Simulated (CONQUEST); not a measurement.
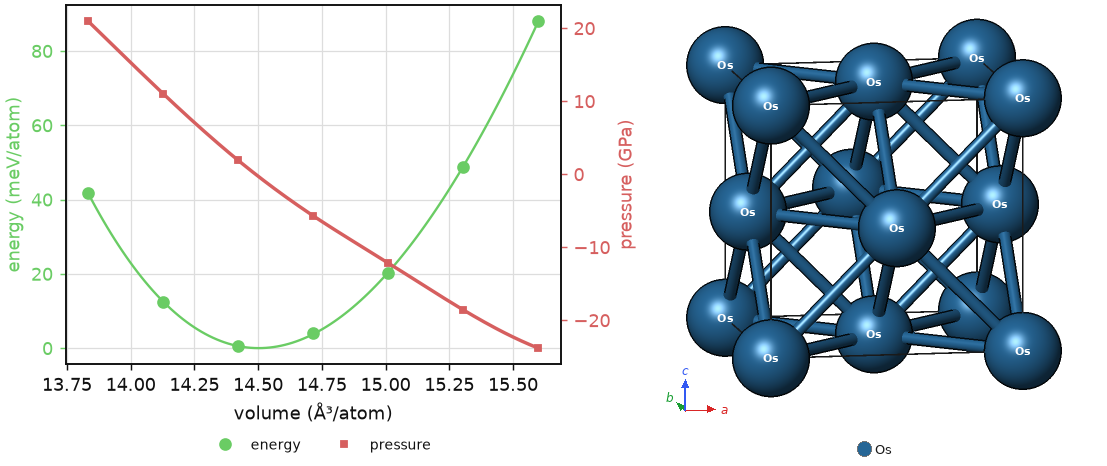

Plotted: energy and pressure against volume for Os, space group Fm-3m (No. 225). The conventional cell is drawn beside the plot.

Cell as given: a = 2.751 Å, b = 2.751 Å, c = 3.890 Å, α = 90.00°, β = 90.00°, γ = 90.00°; 2 atoms.

Method: DFT in numerical atomic orbitals with pseudopotentials, no spin polarisation; energies at scaled volumes of the given cell, shape and fractions fixed, counted from the fit's minimum, third-order Birch-Murnaghan fit (CONQUEST 1.3). Level: PBE.

- k mesh: 8×8×6
- occupations: Fermi–Dirac
- smearing width: 0.05 eV
- potentials: PseudoDojo NC PBE
- program settings: basis DZP, grid points 32,32,40

### What equilibrium volume and bulk modulus follow from the curve?

A third-order Birch–Murnaghan fit gives V0 = 14.50 Å³/atom, B0 = 394 GPa and B′ = 5.1.

### What does the pressure do across the range?

It falls from 20.96 GPa at volume 13.83 Å³/atom to −23.82 GPa at 15.60 Å³/atom, and changes sign near 14.50 Å³/atom.

Timing: the PBE equation of state behind this took 12 min of wall time on one thread of Intel Xeon Platinum 8259CL (Skylake/Cascade Lake). The host was shared with other jobs.
